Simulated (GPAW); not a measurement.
# Electron bands of LiF

LiF, hexagonal, space group P6₃mc (No. 186); a = 3.061 Å and c = 4.807 Å. The bands below were calculated in GPAW with the LDA functional (a plane-wave cutoff of 600 eV). Dots are the computed points. Zero is the top of the valence band.

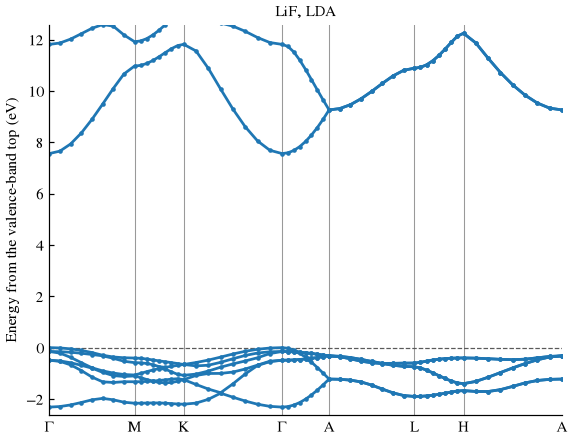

Both band edges lie at Γ on this path. The smallest gap on the path, 7.56 eV, is a vertical one to within 0.01 eV. The uppermost set of filled bands, six in number, spans 2.3 eV on these lines. Gaps from LDA tend to fall short of measured ones, often by a third or more. This is not the usual form of LiF, which has the space group Fm3̄m.

| point | highest filled (eV) | lowest empty (eV) | difference (eV) |
| --- | --- | --- | --- |
| Γ | 0.00 | 7.56 | 7.56 |
| M | −0.41 | 10.97 | 11.37 |
| K | −0.66 | 11.81 | 12.47 |
| A | −0.32 | 9.26 | 9.58 |
| L | −0.60 | 10.88 | 11.49 |
| H | −0.40 | 12.24 | 12.65 |

Measured cost of this study's runs, whether or not they are used above (GPAW, LDA, LiF, 4 atoms, cutoff 600 eV), all on 4 MPI ranks of Arm Neoverse V1, shared host:

| run | k-mesh | wall time |
| --- | --- | --- |
| SCF | 9×9×6 | 8.8 s |
| bands | – | 8.1 s |

Each time is that of one step. Some steps read the files of earlier runs, which need not all be listed here.
